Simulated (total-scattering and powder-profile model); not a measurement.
# Reading crystallite size from peak widths: AgCl

AgCl, orthorhombic, space group Cmcm (No. 63), with a = 3.742 Å, b = 11.113 Å and c = 3.924 Å (computed by DFT). The lines were simulated for Cu Kα₁ radiation with everything equal but the crystallites: large ones, ones of 100 nm and 30 nm, and ones with a microstrain of 0.4 %. The left panel shows the shape that the simulation gives one line, without its neighbours; the right one shows the widths of all lines.

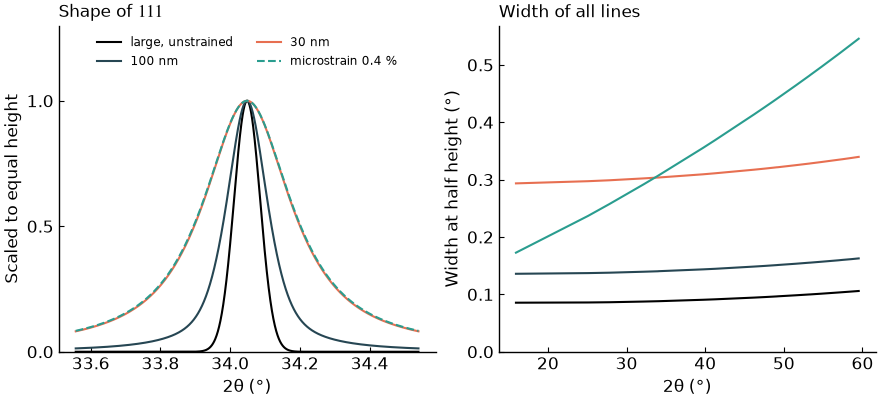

(111) at 34.0° is 0.088° wide for large, unstrained crystallites, which is the instrument's share, and 0.304° for crystallites of 30 nm. Scherrer's formula D = 0.9λ/(β cos θ), with the difference of 0.216° as β, gives 39 nm against the 30 nm put in; the two widths don't simply add, since the instrument's part is Gaussian and that of the size Lorentzian. Microstrain, a spread of the lattice constants, broadens lines by 4ε tan θ and so acts most at high angles (0.173° to 0.546° wide over this range at 0.4 %), while the size broadens them by 1/cos θ, nearly evenly at low angles. That difference tells the two apart. AgCl normally takes another structure (Fm3̄m).
